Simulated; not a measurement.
# Paramagnetic NMR shifts of MnCu₂SiSe₄ against temperature

MnCu₂SiSe₄ (space group Pmn2₁, No. 31). Its Mn ions each carry a spin of 5/2, and some of their spin density reaches the other nuclei. That density was computed with PBEsol (U = 3.9 eV on Mn), relaxed atoms and all moments parallel, and scaled down to the polarisation that a field gives above the ordering temperature, as S(S + 1)/(T − θ), with θ set to zero, which leaves the size of the shifts rough.

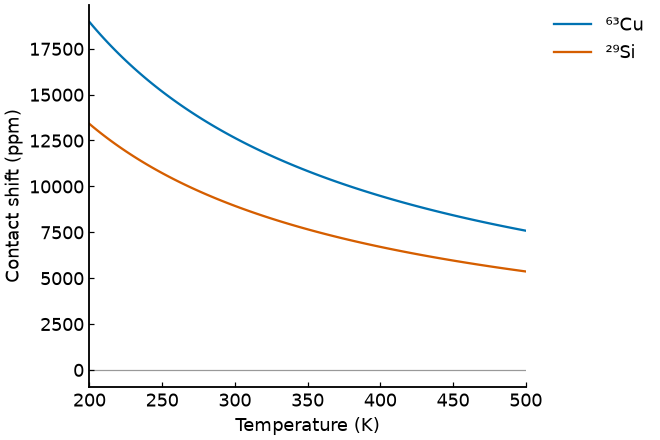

Of the nuclei drawn, Cu shifts most, from 17200 ppm at 220 K to 7900 ppm at 480 K. With θ = 0 each shift is proportional to 1/T, which is Curie's law; couplings between the moments change that. Se is not drawn. A line that moves so with temperature is how one tells a paramagnetic shift from an ordinary chemical shift, which hardly moves. Orbital shifts and those from an anisotropic g aren't included. Whether MnCu₂SiSe₄ takes this structure at room conditions isn't tested here.

Cost of the run (SCF and fields at the nuclei, PBEsol+U, spin-polarised, MnCu2SiSe4, 16 atoms, k-mesh 3×3×3, cutoff 420 eV): 47 s of wall time on 4 threads of Arm Neoverse V2, shared host.
